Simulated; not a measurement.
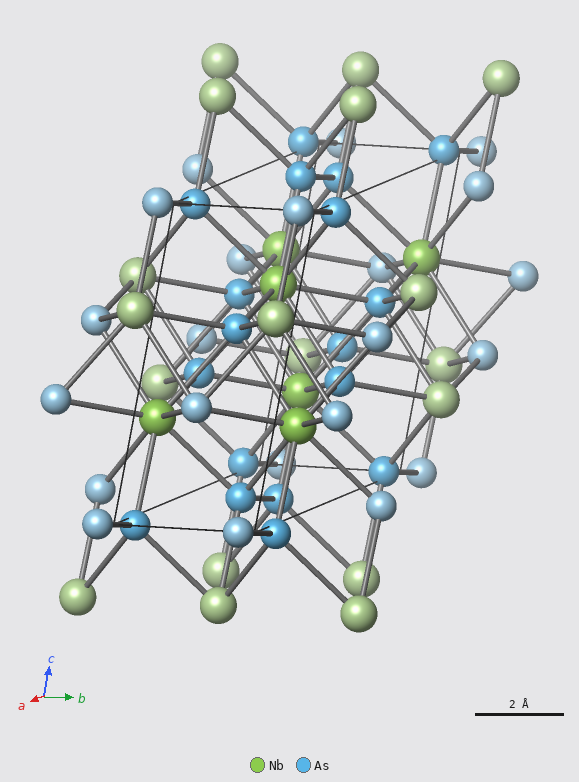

The input geometry (ball-and-stick view of the cell 2 times as large as that of the calculation, set on its symmetry axes, seen slightly off an axis; neighbours outside the cell are drawn fainter).

Wannier-function calculation of NbAs2

NbAs2 (C2/m, 6 atoms in the cell), computed with DFT, PBE, plane waves, PAW, no spin polarisation.

The structure derives from an entry of the Crystallography Open Database. The geometry comes from this level: r2SCAN. It belongs to a series of runs on one base structure; here: loose tolerance.

### Input file
```yaml
crystal:
  lattice:
    - [4.686983256, -1.7089677038, -0.0069353076]
    - [4.686983256, 1.7089677038, -0.0069353076]
    - [-3.8492513961, 0.0, 6.8288687185]
  atoms:
    - { symbol: Nb, position: [0.8241905297, 0.8608571964, 0.3034201964] }
    - { symbol: Nb, position: [0.1391428036, 0.1758094703, 0.6965798036] }
    - { symbol: As, position: [0.1222201329, 0.1588867995, 0.0287382004] }
    - { symbol: As, position: [0.8411132005, 0.8777798671, 0.9712617996] }
    - { symbol: As, position: [0.5764049111, 0.6130715778, 0.3949048702] }
    - { symbol: As, position: [0.3869284222, 0.4235950889, 0.6050951298] }
kpoints:
  mp_grid: { grid: [6, 6, 4] }
  band_path:
    path:
      - [[0.0, 0.0, 0.0], [-0.2938703742831, 0.2938703742831, -8.1903739484e-23]]
      - [[-0.7061296257169, -0.2938703742831, -1.527843297921e-16], [-0.5, -0.5, -1.527843297921e-16], [0.0, 0.0, 0.0], [-0.5, -0.5, 0.5], [-0.7319573649883, -0.2680426350117, 0.5]]
      - [[-0.2680426350117, 0.2680426350117, 0.5], [-3.469232625708e-20, -3.469232625708e-20, 0.5], [0.0, 0.0, 0.0]]
      - [[-0.5, -2.997548890359e-18, 0.5], [0.0, 0.0, 0.0], [-0.5, 3.145630617094e-18, -7.639216489606e-17]]
    npoints: 10
hamiltonian:
  xc: pbe
scf:
  occupations: { method: fermi_dirac, width: 0.02 }
  n_extra_bands: 6
output:
  forces: false
  stress: false
  eigenvalues: true
  wannier:
    kmesh: [6, 6, 4]
    projections: [{ species: Nb, l: d, shell: 4 }, { species: As, l: p, shell: 4 }]
    minimise: true
    write_hr: true
    conv_tol: 0.001
    max_iter: 1000
  write_density: true
  write_potential: true
  elf: true
  volumetric_format: npy
```

### File wannier.win
```
! dft wannier90 interface
! projections by site (counted from 0) and shell: 0 4D, 1 4D, 2 4P, 3 4P, 4 4P, 5 4P
! states of the run's bands (counted from 1): combinations of 33-56
! their least projectability: 0.3407
num_bands = 22
num_wann  = 22
num_iter  = 2000
conv_tol = 1e-3
conv_window = 5
guiding_centres = true
shell_list = 1 2 4 3
write_hr = true

begin unit_cell_cart
Ang
              4.686983256            -1.7089677038            -0.0069353076
              4.686983256             1.7089677038            -0.0069353076
            -3.8492513961                      0.0             6.8288687185
end unit_cell_cart

begin atoms_frac
Nb        0.8241905297166667       0.8608571963833334             0.3034201964
Nb       0.13914280361666667      0.17580947028333332             0.6965798036
As       0.12222013286666664      0.15888679953333332             0.0287382004
As        0.8411132004666666       0.8777798671333333             0.9712617996
As        0.5764049111166667       0.6130715777833333             0.3949048702
As        0.3869284222166667      0.42359508888333336             0.6050951298
end atoms_frac

mp_grid = 6 6 4
```

Hardware: 2 threads of AMD EPYC (Zen 3), 144 GiB of memory available, shared host.

Command:
```bash
dft run input.yaml --threads 2 --pin off --max-ram 20275MiB --backend cpu --events-out ev --progress --plain --runs-dir out
```

### What the program printed
```
scf.n_extra_bands = 6 over 43 filled bands (N_el = 86.0): the run solves 49 bands
Engine: dft, x86_64-unknown-linux-gnu
Pseudopotentials: kind: paw
Pseudopotential: Nb, paw, valence charge 13, recommended cutoff 420 eV (normal), Nb.paw
Pseudopotential: As, paw, valence charge 15, recommended cutoff 420 eV (normal), As.paw
Functional definition: PBE
  parameter kappa = 0.804
  parameter beta = 0.06672455060314922
  exchange = pbe_x(kappa = kappa, mu = beta*pi^2/3)
  correlation = pbe_c(beta = beta)
Crystal: 6 atoms, lattice volume = 109.306 Å³
Basis set: ecut = 420 eV, 2153 PW (Γ)
Bands: 49, of which v1, the nominal top of the filled ones, is band 43 counted from 1 (42 counted from 0)
Symmetry: 4 space group operations
Space group: C2/m (ITA 12), of the structure as read, at distance tolerance 4.8e-5 Å
k-points: 47 of 144
Non-local potential: Nb, projectors of the file, l = 0: 3, l = 1: 2, l = 2: 2, l = 3: 1
Non-local potential: As, projectors of the file, l = 0: 2, l = 1: 2, l = 2: 3, l = 3: 1
PAW form: soft (Blöchl's): semilocal exchange-correlation on the pseudo side does not see the compensation charge
PAW one-centre angular grid: Nb, 590 points (default); XC on 64 Gauss nodes
PAW one-centre angular grid: As, 590 points (default); XC on 64 Gauss nodes
Initial density: superposition of atomic densities (neutral atoms: chi_scale 0, normalization atom), corrected by the library's trained network
Initial wavefunctions: pseudopotential atomic-orbital guess
Functional: x = pbe(κ = 0.804, μ = 0.2195149727645171), c = pbe(β = 0.06672455060314922)
SCF iter   1: F=—  HF=-28532.323591 eV  |F-HF|=—  |Δ(HF+E_count)|=         —  Δρ=4.83e-3  dr2=1.20e-2  ethr=1.77e-3  ⟨swp⟩=6.2  Hψ=8538  notcnv=0
preconditioner: auto → Resta (q_TF=auto, 2.621 Å⁻¹)  ε∞=8.9  [insulator: Δε(μ)=0.111 eV  Ē_g=6.912 eV  σ=0.020 eV  W_gap=0.85  n_scr=30 (ndim 8)  ℏωp=19.5 eV  f_vac=0.000  D(μ)=0.71/eV (n_scr^D=2)  ε∞_Penn≈8.9]
SCF iter   2: F=—  HF=-28532.327216 eV  |F-HF|=—  |Δ(HF+E_count)|=   3.62e-3  Δρ=2.82e-3  dr2=4.17e-3  ethr=1.40e-5  ⟨swp⟩=2.0  Hψ=3057  notcnv=0  defer=67
SCF iter   3: F=—  HF=-28532.329490 eV  |F-HF|=—  |Δ(HF+E_count)|=   2.27e-3  Δρ=2.90e-4  dr2=8.33e-5  ethr=4.85e-6  ⟨swp⟩=2.2  Hψ=3637  notcnv=0  defer=67
SCF iter   4: F=—  HF=-28532.329478 eV  |F-HF|=—  |Δ(HF+E_count)|=   1.16e-5  Δρ=1.66e-4  dr2=2.11e-5  ethr=9.68e-8  ⟨swp⟩=2.0  Hψ=4161  notcnv=0  defer=67
SCF iter   5: F=—  HF=-28532.329488 eV  |F-HF|=—  |Δ(HF+E_count)|=   1.04e-5  Δρ=3.52e-5  dr2=1.17e-6  ethr=2.46e-8  ⟨swp⟩=2.0  Hψ=4161  notcnv=0  defer=67
SCF iter   6: F=—  HF=-28532.329488 eV  |F-HF|=—  |Δ(HF+E_count)|=   5.06e-7  Δρ=1.09e-5  dr2=1.62e-7  ethr=1.36e-9  ⟨swp⟩=2.0  Hψ=4162  notcnv=0  defer=67
SCF iter   7: F=-28532.329488 eV  HF=-28532.329488 eV  |F-HF|=3.49e-8  |Δ(HF+E_count)|=   6.00e-8  Δρ=3.67e-6  dr2=1.74e-8  ethr=1.16e-10  ⟨swp⟩=6.8  Hψ=6127  notcnv=0
SCF 1 converged in 7 iterations: F = -28532.329488 eV  dr2 = 1.74e-8
  greatest PAW one-centre occupation: 0.999 electrons in one spin orbital (limit 2), on the As atom at site 3 (counted from 0), in its partial waves of l = 2
```

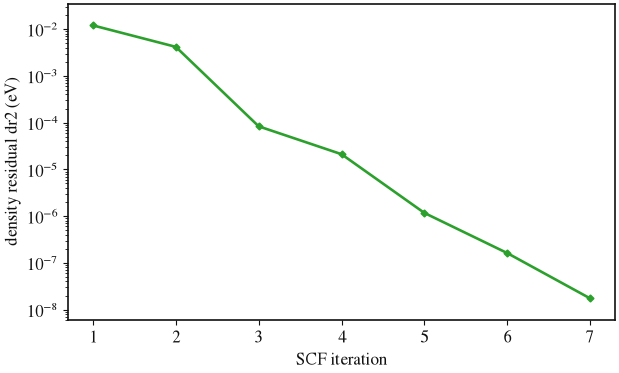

Convergence of the self-consistent field: density residual dr2 against the SCF iteration. The residual falls at every step.

```
NSCF: frozen V_eff on 94 k-points
NSCF: frozen V_eff on 49 k-points
the Wannier pass solved 49 of the 144 points of its mesh, and has the states at the others by symmetry: states obtained by the crystal's operations at points that were solved too leave a residual of 3.40e-13 eV (read by the count's bands and the next), within 1.67e-5 eV
NSCF: frozen V_eff on 49 k-points
the Wannier pass solved 49 of the 144 points of its mesh, and has the states at the others by symmetry: states obtained by the crystal's operations at points that were solved too leave a residual of 4.30e-13 eV (read by the count's bands and the next), within 1.67e-5 eV
SCF converged after 7 iterations
Free energy (F): -28532.329488 eV
Harris-Foulkes:  -28532.329488 eV  (|F-HF|=3.49e-8)
Internal energy: -28532.328427 eV  (E = F + TS)
E sigma→0 (E₀):  -28532.328957 eV
Entropy (-TS):   -0.001061 eV (-0.177 meV/atom)
Fermi energy:    14.401960 eV
--- Per-component energies (eV) ---
  E_band       = -916.354337
  E_kinetic    = 1204.311794
  E_local      = -7433.504959  (includes V_loc(G=0)·N_el)
  E_nonlocal   = -2442.324646
  E_hartree    = 3895.546578
  E_xc         = -670.658040
  E_vxc        = -746.931056  (∫ρ·V_xc dr)
  E_paw        = -13488.980343  (= ΣΔE_a)
  E_vpaw       = 711.000403  (= ΣTr[D̂ρ^β])
  E_aug_tail   = 0.000047  (compensation charges beyond the density's cutoff)
  E_ewald      = -9596.718857
  E_smearing   = -0.001061  (= −TS)
  E_closure    = 0.000000  (closes the sum)
  Σ components = -28532.329488   (vs F -28532.329488, Δ=0.00e0)
--- Band table (eV; the first three rows and the last of 47) ---
  k-point 0: bands = ["-40.5520", "-40.5247", "-21.2019", "-21.1430", "-21.1376", "-21.1210", "-21.0920", "-21.0611", "-21.0463", "-21.0461", "-21.0389", "-21.0160", "-20.9164", "-20.9044", "-20.9008", "-20.8987", "-20.8852", "-20.8757", "-20.8744", "-20.8741", "-20.8676", "-20.8532", "-16.7908", "-16.6754", "-16.6469", "-16.5789", "-16.5506", "-16.4774", "0.7226", "2.5597", "4.3747", "5.9216", "8.5616", "9.3895", "9.8205", "11.8370", "12.4522", "12.5608", "12.6415", "12.6765", "13.3645", "13.5297", "14.2089", "15.1850", "15.5610", "16.2794", "17.1943", "17.4247", "17.9062"]
  k-point 1: bands = ["-40.5519", "-40.5249", "-21.2019", "-21.1431", "-21.1376", "-21.1210", "-21.0920", "-21.0611", "-21.0463", "-21.0461", "-21.0389", "-21.0160", "-20.9163", "-20.9044", "-20.9008", "-20.8987", "-20.8852", "-20.8757", "-20.8744", "-20.8741", "-20.8676", "-20.8532", "-16.7822", "-16.6800", "-16.6455", "-16.5801", "-16.5493", "-16.4830", "0.8814", "2.2044", "4.5342", "5.9329", "8.7307", "9.6521", "9.8216", "11.7575", "11.9602", "12.3206", "12.7421", "12.7951", "13.5673", "13.5923", "13.7944", "15.2551", "15.8733", "15.9821", "17.1510", "17.1570", "17.8972"]
  k-point 2: bands = ["-40.5517", "-40.5250", "-21.2019", "-21.1431", "-21.1376", "-21.1211", "-21.0920", "-21.0611", "-21.0464", "-21.0461", "-21.0389", "-21.0160", "-20.9163", "-20.9044", "-20.9008", "-20.8987", "-20.8852", "-20.8758", "-20.8744", "-20.8740", "-20.8676", "-20.8532", "-16.7727", "-16.6855", "-16.6441", "-16.5813", "-16.5482", "-16.4888", "1.1498", "1.7778", "4.6512", "5.9402", "9.0722", "9.5066", "10.2953", "10.9704", "12.3163", "12.4012", "12.4601", "12.6724", "13.1299", "13.9176", "14.2017", "14.4292", "16.3987", "16.5219", "16.5657", "17.0972", "17.5743"]
  k-point 46: bands = ["-40.5516", "-40.5248", "-21.2099", "-21.1769", "-21.1114", "-21.1029", "-21.0819", "-21.0746", "-21.0503", "-21.0427", "-21.0287", "-21.0238", "-20.9134", "-20.9063", "-20.9017", "-20.8986", "-20.8844", "-20.8783", "-20.8760", "-20.8751", "-20.8629", "-20.8525", "-16.7886", "-16.6981", "-16.6419", "-16.5824", "-16.5509", "-16.4788", "2.3397", "2.3832", "3.5077", "3.7744", "8.8651", "9.0416", "12.0543", "12.5103", "12.5387", "12.6219", "12.7627", "13.5161", "13.6781", "13.7518", "14.4648", "14.9328", "15.5879", "15.8087", "16.3665", "17.3059", "17.3831"]
Wannier search: line search 1 of at most 1000: gauge-dependent spread (as the search counts it) 5.3120813 Å², largest recent change 1.1e0 Å² and fall left 2.1e-3 Å² against conv_tol 1.0e-3 Å², 0 stops escaped
WARN: [file] 224 periodic images of 214 elements of H(R) lie 4.88e-4 to 1.95e-3 Å beyond their element's nearest image, near the 9.77e-4 Å window within which an element is shared among its images; whether they share it moves the interpolated H(k) by 1.7e-2 eV (Frobenius norm, root mean square over the Brillouin zone); at the model's own mesh points H(k) does not change
```

### File wannier.spreads.toml
```
omega_i_ang2 = 51.35558587348943
omega_d_ang2 = 0.09897837295681056
omega_od_ang2 = 5.166241234863183
omega_total_ang2 = 56.620805481309425
least_projectability = 0.3407451135918348
b_vectors_match_mmn = true
n_iter = 16
converged = true
rejected_fitted_steps = 0

[[wannier]]
r = [-1.2200138923580428, 0.06266602533932958, 4.729773094193519]
spread = 1.7826582754786422

[[wannier]]
r = [6.744663474220547, 0.06266610194257531, 2.0852365401178523]
spread = 1.7830505822026979

[[wannier]]
r = [-1.1860654973447147, 0.06276733184095501, 4.742238953048671]
spread = 2.0320571443847726

[[wannier]]
r = [6.710815130935081, 0.06293483886076574, 2.0727244868863126]
spread = 2.032148845471106

[[wannier]]
r = [-1.202964160197251, 0.06255089359935798, 4.732316648930794]
spread = 2.184260950450451

[[wannier]]
r = [6.727665687308509, 0.062383435439669004, 2.0825969439265557]
spread = 2.184323303914425

[[wannier]]
r = [6.744639255396099, 0.06267624220001834, 2.0487918221456445]
spread = 2.2313541096607423

[[wannier]]
r = [-1.2198588374908181, 0.06266831849083192, 4.766273661446215]
spread = 2.231887507965361

[[wannier]]
r = [6.73278356331816, 0.06264247762174995, 2.0427553626260635]
spread = 2.5797985722528693

[[wannier]]
r = [-1.2080944208897384, 0.0626554863345121, 4.772284661578787]
spread = 2.5798105794856347

[[wannier]]
r = [1.4915620013883921, 0.06266247468686272, 4.1310688165072165]
spread = 2.6386356801338273

[[wannier]]
r = [4.033156166906884, 0.06266294801426853, 2.6839317723781666]
spread = 2.6386432697390667

[[wannier]]
r = [4.3555882127239895, 0.06266246833972165, 6.615373496093962]
spread = 2.654349180003969

[[wannier]]
r = [1.169128135842385, 0.06266248837125214, 0.19962400827716095]
spread = 2.6543538666203155

[[wannier]]
r = [1.5151837268656874, 0.062662778564902, 4.140676907354341]
spread = 2.6824913609162486

[[wannier]]
r = [4.009497984886503, 0.0626628347344477, 2.6743437928800255]
spread = 2.6832047787617626

[[wannier]]
r = [1.2288155675019583, 0.06266303606298303, 0.19128682045155346]
spread = 2.9338582855609054

[[wannier]]
r = [4.295910437795535, 0.06266298195533802, 6.623712452150124]
spread = 2.9338775809937374

[[wannier]]
r = [4.164442496278394, 0.06266164605052058, 2.606740953753703]
spread = 2.936448980208972

[[wannier]]
r = [1.3602992560647664, 0.06266232879710376, 4.208230559263296]
spread = 2.937113356157834

[[wannier]]
r = [1.2216371182856232, 0.06266196726278997, 0.24269289255806745]
spread = 3.653229601028883

[[wannier]]
r = [4.303069875228359, 0.06266245307302239, 6.572305940498259]
spread = 3.65324966991691

[[curvature_check]]
after_line_search = 7
omega_tilde_before_ang2 = 5.303875209324672
krylov_steps = 114
lowest_ritz_value_ang2 = -0.016378738765166247
residual_ang2 = 3.856306800095126e-19
settled = true
first_negative_step = 4
curvature_along_ang2 = -0.018621597624521244
angle_rad = 1.5707963267948966
omega_tilde_after_ang2 = 5.28797034562383
outcome = "escaped"

[[curvature_check]]
after_line_search = 16
omega_tilde_before_ang2 = 5.2652196078199935
krylov_steps = 102
lowest_ritz_value_ang2 = -0.0017395648142118241
residual_ang2 = 6.096369946634197e-17
settled = true
first_negative_step = 6
curvature_along_ang2 = -0.001739436497041215
angle_rad = 0.6419830378097064
omega_tilde_lowest_ang2 = 5.26475932327409
outcome = "no-descent"
```

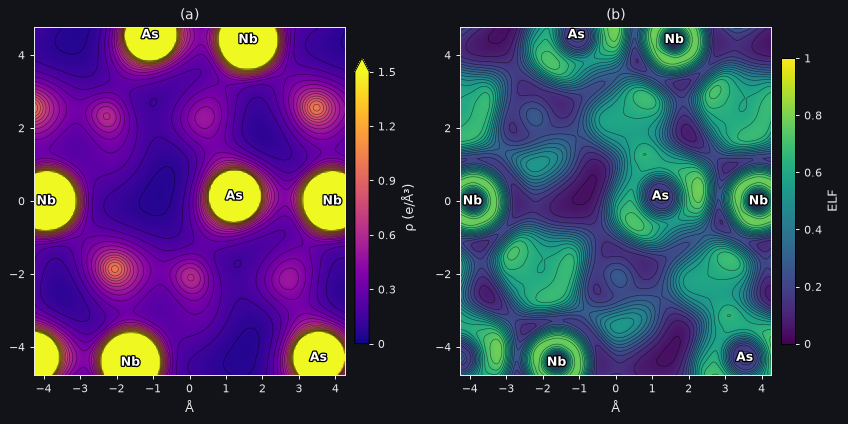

(a) valence pseudo-density; (b) ELF on the (110) plane of the conventional cell. The section cuts through Nb and As sites. Nb–As (2.69 Å): the density is about 0.41 e/Å³ at the midpoint; the ELF is about 0.55 at the midpoint. Nb–As (2.69 Å): ρ is about 0.41 e/Å³ halfway; the ELF is about 0.55 at the midpoint. Away from the nuclei the density in this plane falls to 0.06 e/Å³ at its lowest. The strong features right at Nb lie inside the PAW spheres (semicore, d or f shells) and say nothing about bonding. Core electrons are frozen (PAW), so the fields are smoothed inside the atomic spheres.

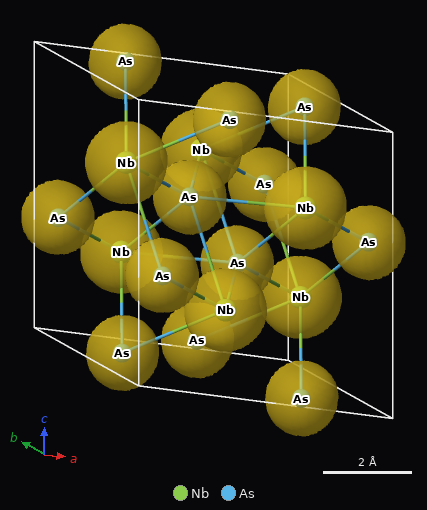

Isosurface of the valence electron density at 0.8 e/Å³ (yellow), seen at an oblique angle. Sticks mark near contacts. The outline is the cell set on symmetry axes. At this value the density breaks into separate islands; it holds about 70 % of the electrons treated as valence (semicore included). It is pinched off along the As–As (2.44 Å), Nb–As (2.67 Å) and Nb–As (2.71 Å) contacts. On the grid the lowest density along these lines, outside the cores, is 0.56 e/Å³ (As–As, 2.44 Å), 0.4 e/Å³ (Nb–As, 2.67 Å) and 0.36 e/Å³ (Nb–As, 2.71 Å).

### Results in brief

```json
{"quantity": "outcome", "value": "converged"}
{"quantity": "space group (tolerance 0.01 Å)", "value": "C2/m (12)"}
{"quantity": "electrons treated", "value": "86"}
{"quantity": "free energy", "value": "−28532.3295 eV"}
{"quantity": "total spread of the Wannier functions", "value": "56.621 Å²"}
{"quantity": "Fermi energy", "value": "14.402 eV"}
{"quantity": "band gap", "value": "none (metallic)"}
{"quantity": "wall time", "value": "35 s (CPU time 66 s)"}
{"quantity": "peak memory", "value": "1.1 GiB"}
```

### Remarks

Settings chosen away from the usual ones: loose tolerance.
